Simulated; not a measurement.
# Mn3As: which magnetic order is lowest, part 2 of 2

Aim: find out whether Mn3As carries moments, and which collinear order costs least.

Plane-wave spin-polarised DFT; first run at PBEsol; each input names its own settings.

So far, largest site moment (μB): step 2 (run 1 (ferro ++++++)) 3.36.

In doubt: couplings from runs with rigid moments are approximate, which bears on exchange couplings and what follows from them.

## Step 3: Order 2, typed as antiferro ++−−+−

Level of this step: PBEsol; plane-wave spin-polarised DFT, collinear, default PAW files, self-consistent single point.

Now an order with opposed moments, at the same cutoff and smearing.

Contents of input.yaml:

```yaml
crystal:
  lattice:
    - [1.8290649981, -8.5108900897, 0.0]
    - [1.8290649981, 8.5108900897, 0.0]
    - [0.0, 0.0, 3.87657417]
  atoms:
    - { symbol: Mn, position: [0.55982304, 0.44017696, 0.75], spin: 3.5 }
    - { symbol: Mn, position: [0.44017696, 0.55982304, 0.25], spin: 3.5 }
    - { symbol: Mn, position: [0.94538158, 0.05461843, 0.75], spin: -3.5 }
    - { symbol: Mn, position: [0.05461843, 0.94538157, 0.25], spin: -3.5 }
    - { symbol: Mn, position: [0.18935545, 0.81064454, 0.75], spin: 3.5 }
    - { symbol: Mn, position: [0.81064454, 0.18935545, 0.25], spin: -3.5 }
    - { symbol: As, position: [0.33841386, 0.66158614, 0.75] }
    - { symbol: As, position: [0.66158614, 0.33841386, 0.25] }
magnetization:
  spin_polarized: true
kpoints:
  mp_grid: { grid: [10, 10, 10] }
hamiltonian:
  xc: pbesol
scf:
  occupations: { method: fermi_dirac, width: 0.15 }
  lower_state_search: "off"
checkpoint:
  write: ground.run
  compress: false
  write_wavefunctions: false
  write_every: 100000
```

The run is started by

```
dft run input.yaml --threads 4 --pin off --max-ram 8192MiB --backend cpu --events-out ev --progress --plain --runs-dir out
```

Numbers of over 12 decimals in the logs are rounded to 6 here.

Log:

```text
basis.fft_grid_basis auto: the FFT boxes are laid along the combinations [[1, 1, 0], [0, 1, 0], [0, 0, 1]] of the cell's own vectors, 3.658, 8.705 and 3.877 Å long. The dense box has 25×60×27 points. Along the cell's own vectors, as sized, it would have 60×60×27, 2.40 times as many. Of the 4 symmetry operations that the crystal satisfies within crystal.symmetry.tolerance (time reversal apart; of a slab, those that ke [...]
band count auto-derived: 86 (N_el = 120.0; filled up to band 60; 85 by the electrons, moments and atoms)
Engine: dft, aarch64-unknown-linux-gnu
Pseudopotentials: kind: paw
Pseudopotential: Mn, paw, valence charge 15, recommended cutoff 420 eV (normal), Mn.paw
Pseudopotential: As, paw, valence charge 15, recommended cutoff 420 eV (normal), As.paw
Functional definition: PBEsol
  exchange = pbesol_x
  correlation = pbesol_c
Crystal: 8 atoms, lattice volume = 120.693 Å³
Basis set: ecut = 420 eV, 2359 PW (Γ), FFT grids on a1+a2, a2, a3
Bands: 86, of which v1, the nominal top of the filled ones, is band 60 counted from 1 (59 counted from 0)
Symmetry: 4 space group operations
Space group: Amm2 (ITA 38), of the structure as read, at distance tolerance 4.9e-5 Å
Magnetic group: BNS 38.187 (UNI 285), of the structure as read, at distance tolerance 4.9e-5 Å
k-points: 186 of 1000 (time reversal used)
Non-local potential: Mn, projectors of the file, l = 0: 3, l = 1: 2, l = 2: 3, l = 3: 1
Non-local potential: As, projectors of the file, l = 0: 2, l = 1: 2, l = 2: 3, l = 3: 1
PAW form: soft (Blöchl's): semilocal exchange-correlation on the pseudo side does not see the compensation charge
PAW frozen core: Mn, regenerated for the run's functional, and the local potential with it (the file was generated under x = pbe(κ = 0.804, μ = 0.219515), c = pbe(β = 0.066725))
PAW frozen core: As, regenerated for the run's functional, and the local potential with it (the file was generated under x = pbe(κ = 0.804, μ = 0.219515), c = pbe(β = 0.066725))
PAW one-centre angular grid: Mn, 590 points (default); XC on 64 Gauss nodes
PAW one-centre angular grid: As, 590 points (default); XC on 64 Gauss nodes
Initial density: superposition of atomic densities (chi_scale 0.1, normalization cell, long waves kept (reshape's long-wave potential 0.56 eV rms))
Starting moments: Σ|m| = 21 μB on 6 of 8 sites
Starting magnetic order: compensated ferrimagnet; no operation exchanges its spin sublattices
Initial wavefunctions: pseudopotential atomic-orbital guess
Functional: x = pbesol(κ = 0.804, μ = 0.123457), c = pbesol(β = 0.046)
SCF iter   1: F=—  HF=-32852.335039 eV  |F-HF|=—  |Δ(HF+E_count)|=         —  Δρ=1.57e-1 (↑1.57e-1 ↓1.49e-1)  dr2=3.58e2  dr2_m=5.36e0  M=0.339 μB ∫|m|=15.387 μB  β_m=0.30  ethr=3.10e-3  ⟨swp⟩=4.4  Hψ=99536  notcnv=0  defer=1090
[...]
SCF iter   5: F=—  HF=-32840.264765 eV  |F-HF|=—  |Δ(HF+E_count)|=    1.47e0  Δρ=4.03e-2 (↑3.17e-2 ↓4.03e-2)  dr2=1.90e1  dr2_m=9.89e-1  M=0.393 μB ∫|m|=17.803 μB  β_m=0.39  ethr=3.10e-3  ⟨swp⟩=2.7  Hψ=46300  notcnv=0  defer=2013
SCF iter   6: F=—  HF=-32841.235518 eV  |F-HF|=—  |Δ(HF+E_count)|=   9.71e-1  Δρ=9.31e-2 (↑8.68e-2 ↓9.31e-2)  dr2=5.86e1  dr2_m=1.06e0  M=1.263 μB ∫|m|=16.578 μB  β_m=0.18  ethr=3.10e-3  ⟨swp⟩=3.4  Hψ=58810  notcnv=0  defer=2013  recentre
SCF iter   7: F=—  HF=-32839.007830 eV  |F-HF|=—  |Δ(HF+E_count)|=    2.23e0  Δρ=2.45e-2 (↑2.07e-2 ↓2.45e-2)  dr2=1.15e1  dr2_m=2.26e-1  M=0.517 μB ∫|m|=18.040 μB  β_m=0.20  ethr=3.10e-3  ⟨swp⟩=3.0  Hψ=64779  notcnv=0  defer=1919
SCF iter   8: F=—  HF=-32838.330735 eV  |F-HF|=—  |Δ(HF+E_count)|=   6.77e-1  Δρ=1.86e-2 (↑1.86e-2 ↓1.24e-2)  dr2=4.07e0  dr2_m=3.30e-2  M=0.748 μB ∫|m|=18.324 μB  β_m=0.18  ethr=3.10e-3  ⟨swp⟩=2.7  Hψ=42717  notcnv=0  defer=1963
SCF iter   9: F=—  HF=-32838.184481 eV  |F-HF|=—  |Δ(HF+E_count)|=   1.46e-1  Δρ=1.22e-2 (↑1.22e-2 ↓9.71e-3)  dr2=1.18e0  dr2_m=6.71e-2  M=0.744 μB ∫|m|=18.375 μB  β_m=0.29  ethr=3.10e-3  ⟨swp⟩=2.3  Hψ=39287  notcnv=0  defer=1734
[...]
SCF iter  32: F=—  HF=-32838.148542 eV  |F-HF|=—  |Δ(HF+E_count)|=   8.01e-7  Δρ=6.03e-5 (↑6.03e-5 ↓3.91e-5)  dr2=1.31e-5  dr2_m=4.27e-7  M=0.910 μB ∫|m|=18.664 μB  β_m=0.50  ethr=1.43e-9  ⟨swp⟩=2.1  Hψ=48092  notcnv=0  defer=1644  recentre
SCF iter  33: F=—  HF=-32838.148542 eV  |F-HF|=—  |Δ(HF+E_count)|=   4.99e-7  Δρ=1.83e-5 (↑1.68e-5 ↓1.83e-5)  dr2=1.46e-6  dr2_m=1.36e-7  M=0.910 μB ∫|m|=18.663 μB  β_m=0.63  ethr=1.43e-9  ⟨swp⟩=2.0  Hψ=48545  notcnv=0  defer=1644
SCF iter  34: F=—  HF=-32838.148542 eV  |F-HF|=—  |Δ(HF+E_count)|=   2.58e-8  Δρ=1.49e-5 (↑1.49e-5 ↓1.22e-5)  dr2=6.35e-7  dr2_m=8.43e-8  M=0.910 μB ∫|m|=18.662 μB  β_m=0.67  ethr=1.22e-9  ⟨swp⟩=1.0  Hψ=30347  notcnv=0  defer=1644
SCF iter  35: F=—  HF=-32838.148542 eV  |F-HF|=—  |Δ(HF+E_count)|=   4.67e-8  Δρ=1.56e-5 (↑1.56e-5 ↓1.21e-5)  dr2=1.33e-6  dr2_m=3.13e-8  M=0.910 μB ∫|m|=18.663 μB  β_m=0.62  ethr=5.29e-10  ⟨swp⟩=2.0  Hψ=33962  notcnv=0  defer=1644
SCF iter  36: F=—  HF=-32838.148542 eV  |F-HF|=—  |Δ(HF+E_count)|=   1.19e-8  Δρ=1.13e-5 (↑1.13e-5 ↓8.09e-6)  dr2=5.59e-7  dr2_m=2.07e-8  M=0.910 μB ∫|m|=18.662 μB  β_m=0.52  ethr=5.29e-10  ⟨swp⟩=1.6  Hψ=31483  notcnv=0  defer=1644
SCF iter  37: F=—  HF=-32838.148542 eV  |F-HF|=—  |Δ(HF+E_count)|=   2.55e-8  Δρ=6.58e-6 (↑4.46e-6 ↓6.58e-6)  dr2=1.88e-7  dr2_m=9.00e-9  M=0.910 μB ∫|m|=18.662 μB  β_m=0.55  ethr=4.66e-10  ⟨swp⟩=1.0  Hψ=30346  notcnv=0  defer=1644
SCF iter  38: F=—  HF=-32838.148542 eV  |F-HF|=—  |Δ(HF+E_count)|=   9.52e-9  Δρ=7.77e-6 (↑7.77e-6 ↓3.24e-6)  dr2=2.18e-7  dr2_m=8.74e-9  M=0.910 μB ∫|m|=18.662 μB  β_m=0.48  ethr=1.57e-10  ⟨swp⟩=1.3  Hψ=30534  notcnv=0  defer=1644
SCF iter  39: F=—  HF=-32838.148542 eV  |F-HF|=—  |Δ(HF+E_count)|=   2.86e-9  Δρ=7.54e-6 (↑4.92e-6 ↓7.54e-6)  dr2=2.05e-7  dr2_m=4.53e-9  M=0.910 μB ∫|m|=18.662 μB  β_m=0.36  ethr=1.57e-10  ⟨swp⟩=1.5  Hψ=30887  notcnv=0  defer=1644
iter 40 met the thresholds in force, and the SCF goes on: an eigenvalue changes by 1.14 meV, over its tolerance of 0.50 meV (output.eigenvalues, Limitations)
SCF iter  40: F=-32838.148542 eV  HF=-32838.148542 eV  |F-HF|=5.02e-8  |Δ(HF+E_count)|=   7.87e-9  Δρ=3.48e-6 (↑2.08e-6 ↓3.48e-6)  dr2=5.36e-8  dr2_m=2.85e-9  M=0.910 μB ∫|m|=18.662 μB  β_m=0.37  ethr=8.33e-11  ⟨swp⟩=1.1  Hψ=64020  notcnv=0
```

Elapsed: 6.5 min, on 4 threads of Arm Neoverse V1, shared host; peak memory 2.5 GiB.

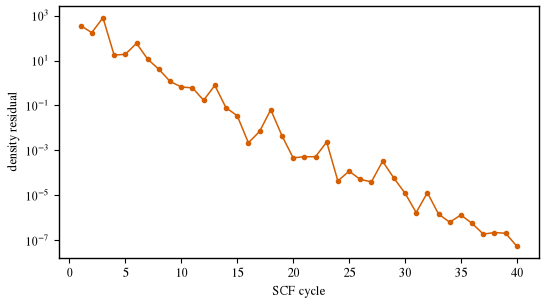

Residual by cycle in this run.

The run was cut off at its time limit.

After 40 cycles the residual stands at 5.4e-8.

## Step 4: Run 3 (antiferro +−+−−+)

A self-consistent run from these starting moments shows which magnetic state they lead to.

input.yaml, the sections that differ from step 3:

```yaml
crystal:
  lattice:
    - [1.8290649981, -8.5108900897, 0.0]
    - [1.8290649981, 8.5108900897, 0.0]
    - [0.0, 0.0, 3.87657417]
  atoms:
    - { symbol: Mn, position: [0.55982304, 0.44017696, 0.75], spin: 3.5 }
    - { symbol: Mn, position: [0.44017696, 0.55982304, 0.25], spin: -3.5 }
    - { symbol: Mn, position: [0.94538158, 0.05461843, 0.75], spin: 3.5 }
    - { symbol: Mn, position: [0.05461843, 0.94538157, 0.25], spin: -3.5 }
    - { symbol: Mn, position: [0.18935545, 0.81064454, 0.75], spin: -3.5 }
    - { symbol: Mn, position: [0.81064454, 0.18935545, 0.25], spin: 3.5 }
    - { symbol: As, position: [0.33841386, 0.66158614, 0.75] }
    - { symbol: As, position: [0.66158614, 0.33841386, 0.25] }
# magnetization, kpoints, hamiltonian, scf, checkpoint: as in step 3
```

Log:

```text
[...]
Crystal: 8 atoms, lattice volume = 120.693 Å³
Basis set: ecut = 420 eV, 2359 PW (Γ), FFT grids on a1+a2, a2, a3
Bands: 86, of which v1, the nominal top of the filled ones, is band 60 counted from 1 (59 counted from 0)
Symmetry: 4 space group operations
[...]
k-points: 186 of 1000 (time reversal used)
[...]
Per-site moments (μB) at R_I (Å): [(2.697655, 1.072297), (-2.697658, 1.072297), (2.469153, 1.064595), (-2.469137, 1.064595), (-3.408017, 1.046611), (3.408019, 1.046611), (0.000483554, 1.046611), (-0.000483775, 1.046611)]
Free energy (F): -32838.112923 eV
[...]
Internal energy: -32837.429787 eV  (E = F + TS)
E sigma→0 (E₀):  -32837.771355 eV
Entropy (-TS):   -0.683136 eV (-85.392 meV/atom)
Fermi energy:    14.692997 eV
[...]
[key lines of the parts left out:]
SCF converged after 35 iterations
Magnetization: 0.0000 μB (60.0000 up, 60.0000 down)
```

It took 5.1 min on 4 threads; peak memory 2.5 GiB.

Site moment by atom:

| atom | site moment (μB) |
| --- | --- |
| Mn1 | 2.70 |
| Mn2 | -2.70 |
| Mn3 | 2.47 |
| Mn4 | -2.47 |
| Mn5 | -3.41 |
| Mn6 | 3.41 |
| As7 | 0.00 |
| As8 | 0.00 |

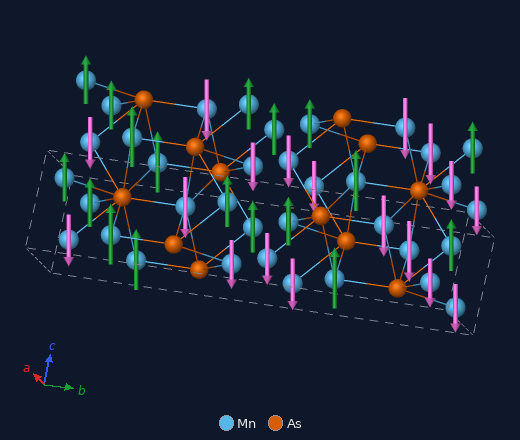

Site moment as arrows, the longest 3.41 μB. Up and down stand for the sign. Arrows give size and sign along the axis of quantisation, drawn up and down the page. The two directions have two colours. 1×1×2 conventional cells are drawn. Some periodic images of atoms are drawn too.

The run ends antiferromagnetic, with moments up to 3.41 μB, 81.0 meV an atom below the first run in free energy.

## Step 5: Order 4, typed as antiferro +−+−+−

Changes to input.yaml since step 4:

```diff
@@ -10,4 +10,4 @@
     - { symbol: Mn, position: [0.05461843, 0.94538157, 0.25], spin: -3.5 }
-    - { symbol: Mn, position: [0.18935545, 0.81064454, 0.75], spin: -3.5 }
-    - { symbol: Mn, position: [0.81064454, 0.18935545, 0.25], spin: 3.5 }
+    - { symbol: Mn, position: [0.18935545, 0.81064454, 0.75], spin: 3.5 }
+    - { symbol: Mn, position: [0.81064454, 0.18935545, 0.25], spin: -3.5 }
     - { symbol: As, position: [0.33841386, 0.66158614, 0.75] }
```

Log:

```text
[...]
Crystal: 8 atoms, lattice volume = 120.693 Å³
Basis set: ecut = 420 eV, 2359 PW (Γ), FFT grids on a1+a2, a2, a3
Bands: 86, of which v1, the nominal top of the filled ones, is band 60 counted from 1 (59 counted from 0)
Symmetry: 4 space group operations
[...]
k-points: 186 of 1000 (time reversal used)
[...]
Per-site moments (μB) at R_I (Å): [(2.448885, 1.072297), (-2.448856, 1.072297), (2.492319, 1.064595), (-2.492313, 1.064595), (3.362732, 1.046611), (-3.362730, 1.046611), (-0.00098484, 1.046611), (0.000984687, 1.046611)]
Free energy (F): -32838.215510 eV
[...]
Internal energy: -32837.593657 eV  (E = F + TS)
E sigma→0 (E₀):  -32837.904583 eV
Entropy (-TS):   -0.621853 eV (-77.732 meV/atom)
Fermi energy:    14.646039 eV
[...]
[key lines of the parts left out:]
SCF converged after 34 iterations
Magnetization: 0.0000 μB (60.0000 up, 60.0000 down)
```

The job ended after 5.3 min (4 threads; peak memory 2.5 GiB).

The run ends antiferromagnetic, with moments up to 3.36 μB, 93.8 meV an atom below the first run in free energy.

## Step 6: Energies of the orders

Lowest of the starts tried; no proof of the ground state. Ranking, by row:

| typed order | final state | order kept | energy over the lowest (meV an atom) | energy (meV a magnetic atom) | largest moment (μB) | net moment (μB a cell) | atoms |
| --- | --- | --- | --- | --- | --- | --- | --- |
| antiferro +-+-+- | antiferromagnetic | yes | 0 | 0 | 3.363 | 0 | 8 |
| antiferro +-+--+ | antiferromagnetic | yes | 12.82 | 17.1 | 3.408 | 0 | 8 |
| ferro ++++++ | ferromagnetic | yes | 93.8 | 125.1 | 3.362 | 15.93 | 8 |

## Step 7: Do the couplings give these energies?

Couplings from a run on the lowest state (rigid moments), the nearest shells, then any above a tenth of the largest J:

| pair | distance (Å) | mean J (meV) | range within the shell (meV) |
| --- | --- | --- | --- |
| Mn–Mn | 2.67 | -12.5 | 29 |
| Mn–Mn | 2.69 | -22.0 | 0 |
| Mn–Mn | 2.81 | -23.4 | 0 |
| Mn–Mn | 2.86 | -11.1 | 0 |
| Mn–Mn | 3.00 | -7.00 | 0 |
| Mn–Mn | 3.37 | -11.4 | 0 |
| Mn–Mn | 3.66 | 4.81 | 2.9 |
| Mn–Mn | 3.88 | 3.89 | 1.4 |
| Mn–Mn | 4.54 | -3.65 | 0 |

With E = −Σ J e·e over ordered pairs, summed pair by pair out to 6.76 Å, the orders cost (meV a magnetic atom):

| typed order | self-consistent | from the couplings |
| --- | --- | --- |
| antiferro +-+-+- | 0.0 | 0.0 |
| antiferro +-+--+ | 17.1 | -4.2 |
| ferro ++++++ | 125.1 | 146.2 |

## Step 8: What came out

* lowest state found: antiferromagnetic (typed antiferro +−+−+−)
* largest site moment in that state: 3.36 μB
* net moment a cell in that state: 0 μB
* next state: antiferromagnetic, 17.1 meV a magnetic atom higher

**Reading.** Of the runs that finished, the antiferromagnetic state from the start «antiferro +−+−+−» lies lowest, with moments up to 3.36 μB, 17 meV a magnetic atom below the next, another antiferromagnetic state. A coupling run on the lowest state with moments reads a negative rotation (-810 meV a cell at q = (-0.50, -0.50, 0.00) of its cell, a point of a coarse mesh), so another order, collinear or not, may lie lower; for orders in the ranking the self-consistent energies outweigh this reading. The couplings rank the orders otherwise than the self-consistent runs; why was not tested. Not in the ranking, since the run did not finish: «antiferro ++−−+−». These are free energies at a smearing of 0.15 eV; extrapolated to zero width the step to the next state is 22.2 meV a magnetic atom.

To bear in mind: Only free energies at a smearing of 0.15 eV are compared; with states at the Fermi level the differences shift at zero width. Only 3 distinct collinear end states were compared; further patterns, canted and longer-period orders are not in the ranking. The cell is a computed entry of a database, at its computed volume; whether it is the phase that this substance takes at low temperature was not checked, so the results belong to this structure alone. The program's own search for lower states was off in the run that this rests on.

[Logs and program files are shortened in this print: banners, set-up blocks, solver, clock and traceback lines can be left out without a mark of their own.]

[Logs are printed without paths, hosts, clocks, repeated set-up lines and the standing remarks that a program may print on its own settings, such as how far it seeks lower states.]

[Hosts, paths, dates, database ids (printed as entryN), source tags and the programs' standing remarks are cut or masked in the printed files.]

[Where a cell is said to come from a database of computed structures, the database is the Materials Project.]
